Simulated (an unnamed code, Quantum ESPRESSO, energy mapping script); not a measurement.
# MnPd: a spin model with pencil and paper

Given the energies of a few magnetic orders of MnPd, solve for the couplings by hand and predict the energy of an order left out.

Calculated with the unnamed code; PBE; plane waves, collinear spin, no spin–orbit coupling.

**What experiment says.**

For MnPd, L1_0 (CuAu-I type) (bulk crystal), “Crystal and magnetic structure of antiferromagnetic Mn2PtPd” (2020, arxiv:2003.11569) quotes earlier work: ordering temperature (Neel temperature) 780 K [literature value quoted for comparison; sample details not given].

In doubt: warnings of the run leave room for a lower electronic state (unnamed code), so energies may not be the lowest and differences between runs may mislead.

## (1) The starting structure

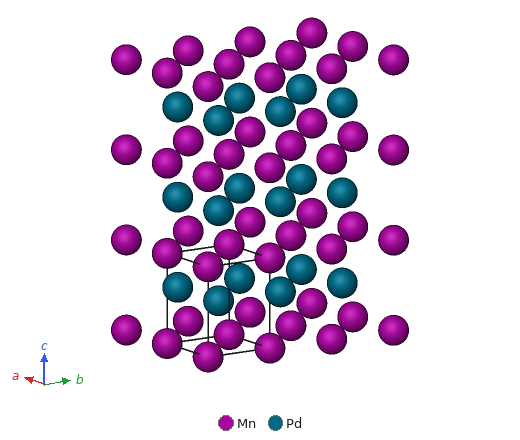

The starting structure, seen from a free direction (manganese purple, palladium blue). 2×3×3 cells are drawn. Some periodic images of atoms are drawn too.

## (2) Two of the runs

The parallel order and one order with opposed moments, in one cell and on one mesh:

Contents of input.yaml:

```yaml
crystal:
  lattice:
    - [2.877, 0.0, 0.0]
    - [0.0, 2.877, 0.0]
    - [0.0, 0.0, 7.17]
  atoms:
    - { symbol: Mn, position: [0.0, 0.0, 0.0], spin: 3.5 }
    - { symbol: Mn, position: [0.0, 0.0, 0.5], spin: 3.5 }
    - { symbol: Pd, position: [0.5, 0.5, 0.25] }
    - { symbol: Pd, position: [0.5, 0.5, 0.75] }
magnetization:
  spin_polarized: true
kpoints:
  mp_grid: { grid: [13, 13, 5] }
hamiltonian:
  xc: pbe
scf:
  occupations: { method: fermi_dirac, width: 0.1 }
output:
  eigenvalues: true
```

The run is started by

```sh
$ dft run input.yaml --threads 8 --pin off --max-ram 14336MiB --backend cpu --events-out ev --progress --plain --runs-dir out
```

Numbers of over 12 decimals in the logs are rounded to 6 here.

Log:

```text
Engine: dft, aarch64-unknown-linux-gnu
Pseudopotentials: kind: paw
Pseudopotential: Mn, paw, valence charge 15, recommended cutoff 420 eV (normal), Mn.paw
Pseudopotential: Pd, paw, valence charge 18, recommended cutoff 420 eV (normal), Pd.paw
Functional definition: PBE
  parameter kappa = 0.804
  parameter beta = 0.066725
  exchange = pbe_x(kappa = kappa, mu = beta*pi^2/3)
[...]
k-point 0 ↑: bands = [... 29 lower, 15.4298, 15.4298, 15.5736, 15.6984, 15.8144, 15.8860, 15.9452, 16.5833, ... 7 higher]
  k-point 1 ↑: bands = [... 29 lower, 15.5203, 15.6331, 15.6641, 15.6641, 15.9063, 16.0728, 16.3077, 16.5460, ... 7 higher]
  k-point 2 ↑: bands = [... 29 lower, 15.4456, 15.6422, 15.7962, 16.0656, 16.0656, 16.2744, 16.4387, 16.4594, ... 7 higher]
  k-point 83 ↓: bands = [... 29 lower, 17.6837, 18.0395, 18.0638, 19.7530, 19.8073, 20.3503, 20.3705, 21.4848, ... 7 higher]
[key lines of the parts left out:]
SCF converged after 13 iterations
Magnetization: 8.6873 μB (37.3437 up, 28.6563 down)
Free energy (F): -21744.017557 eV
Fermi energy:    17.452568 eV
```

The job ended after 3.9 s (8 threads of Arm Neoverse V2, shared host; peak memory 0.67 GiB; 27 s of CPU time).

Changes to input.yaml since step 2:

```diff
@@ -7,3 +7,3 @@
     - { symbol: Mn, position: [0.0, 0.0, 0.0], spin: 3.5 }
-    - { symbol: Mn, position: [0.0, 0.0, 0.5], spin: 3.5 }
+    - { symbol: Mn, position: [0.0, 0.0, 0.5], spin: -3.5 }
     - { symbol: Pd, position: [0.5, 0.5, 0.25] }
```

Log:

```text
[...]
Crystal: 4 atoms, lattice volume = 59.347 Å³
Basis set: ecut = 420 eV, 1155 PW (Γ)
Bands: 44, of which v1, the nominal top of the filled ones, is band 33 counted from 1 (32 counted from 0)
Symmetry: 16 space group operations
[...]
k-points: 84 of 845
[...]
Starting moments: Σ|m| = 7 μB on 2 of 4 sites
[...]
k-point 0 ↑: bands = [... 29 lower, 15.9021, 15.9319, 16.2246, 16.2246, 16.3725, 17.7068, 19.0328, 19.4446, ... 7 higher]
  k-point 1 ↑: bands = [... 29 lower, 15.9088, 16.2564, 16.2564, 16.3735, 16.3880, 17.6970, 19.0028, 19.4083, ... 7 higher]
  k-point 2 ↑: bands = [... 29 lower, 15.8726, 16.3073, 16.3073, 16.4108, 17.4602, 17.6810, 18.7533, 19.3494, ... 7 higher]
  k-point 83 ↓: bands = [... 29 lower, 16.5831, 16.7447, 17.4056, 17.7007, 17.7595, 19.7750, 20.2836, 20.7557, ... 7 higher]
[key lines of the parts left out:]
SCF converged after 11 iterations
Magnetization: 0.0000 μB (33.0000 up, 33.0000 down)
Free energy (F): -21743.991103 eV
Fermi energy:    17.480985 eV
```

Wall time 2.5 s (8 threads); peak memory 0.65 GiB; 17 s of CPU time.

At zero occupation width the energies are -21743.98498 and -21743.94476 eV for 2 Mn atoms, so ΔE = 1000 × (-21743.94476 − (-21743.98498)) / 2 = 20.11 meV a magnetic atom.

## (3) The orders used, and who is opposed

Each order is measured in this way from the parallel run of its own cell. n counts, for a mean magnetic atom, the neighbours of each shell whose moment is opposed.

| order | ΔE (meV) | n at 2.88 Å (of 4) | n at 3.58 Å (of 2) | n at 4.07 Å (of 4) |
| --- | --- | --- | --- | --- |
| compensated +− in cell A | ? | 4 | 2 | 0 |
| compensated +− in cell B | 20.11 | 0 | 2 | 0 |
| compensated +− in cell C | -128.67 | 2 | 0 | 4 |
| compensated +− in cell D | -276.92 | 4 | 0 | 0 |

Wanted: the couplings, and ΔE of the order “compensated +− in cell A”.

## (4) The equations

With E = −Σ J e·e over ordered pairs of unit vectors, an atom's energy is −Σ J (z − 2n), since each opposed neighbour turns +1 into −1. Against the parallel order, ΔE = 2 Σ n J:

- 4 J₂ = 20.11
- 4 J₁ + 8 J₃ = -128.67
- 8 J₁ = -276.92

Cramer's rule: the determinant of the left side is D = 256.0; with the column of each J replaced by the energies it is D₁ = -8861, D₂ = 1287 and D₃ = 313.3. So J₁ = -34.6 meV, J₂ = 5.03 meV and J₃ = 1.22 meV.

## (5) The order left out

ΔE = 8 × (-34.6) + 4 × (5.03) = -256.81 meV.

## (6) Mean-field temperature

In the lowest order (compensated +− in cell D) a spin feels the field h = 2 J₀ m with J₀ = Σ J (z − 2n) = (-34.6) × (-4) + (5.03) × (2) + (1.22) × (4) = 153.4 meV. For classical unit spins m ≈ h/3k_BT near the transition, so k_BT = 2 J₀/3 and T = 2 × 153.4 / (3 × 0.08617) = 1187 K.

## (7) Outcome

```
J₁, Mn–Mn at 2.88 Å                 : -34.6 meV
J₂, Mn–Mn at 3.58 Å                 : 5.03 meV
J₃, Mn–Mn at 4.07 Å                 : 1.22 meV
ΔE predicted for the withheld order : -257 meV
ΔE of the withheld run              : -178 meV
mean-field temperature by hand      : 1187 K
```

What this shows: The hand solution predicts -256.81 meV and the withheld run gave -177.95 meV, a miss of 78.86 meV on a scale of 277 meV. Farther shells, terms beyond the Heisenberg form or the mesh can cause that. A least-squares fit to all 4 orders gives -31.3, 11.6 and -0.419 meV. The least-squares couplings give 1136 K in mean field and 741 K by Monte Carlo, which keeps the fluctuations. Classical unit spins leave out the factor (S+1)/S, and mean field runs high for given couplings; the two errors pull opposite ways. Every order is gapless on its mesh at this level, so a short model of fixed moments is a rougher picture than for an insulator. This set was picked because its moments stay put and its equations are well conditioned; many sets are less well behaved. Shells left out of the hand model add to these values wherever the orders used reverse them, so each J is partly a sum. The orders cannot split some shells at all: the value at 2.88 Å holds J(2.88) + 2 J(6.43), the value at 3.58 Å holds J(3.58) + 4 J(5.42) + 4 J(6.78) and the value at 4.07 Å holds J(4.07) + 2 J(5.42). A fit with one more shell, at 4.60 Å, gives -30, 15, 1.2 and -2.5 meV and 1339 K in mean field.

Calculation against experiment:

| quantity | measured | mean field, by hand | Monte Carlo, fitted couplings |
| --- | --- | --- | --- |
| ordering temperature (classical spins) (K) | 780 | 1187 (+52.2 %) | 741 (-4.9 %) |

Measured values from arxiv:2003.11569 (2020).

**Verdict.** For the ordering temperature, of the levels listed nearest comes Monte Carlo, fitted couplings (-4.9 %) and farthest mean field, by hand (+52.2 %). No cell relaxation is part of this session.

[Logs and program files are shortened in this print: banners, set-up blocks, solver, clock and traceback lines can be left out without a mark of their own.]

[Logs are printed without paths, hosts, clocks, repeated set-up lines and the standing remarks that a program may print on its own settings, such as how far it seeks lower states.]

[Hosts, paths, dates, database ids (printed as entryN), source tags and the programs' standing remarks are cut or masked in the printed files.]

[Where a cell is said to come from a database of computed structures, the database is the Materials Project.]

[This study's Quantum ESPRESSO runs used version 7.5.]
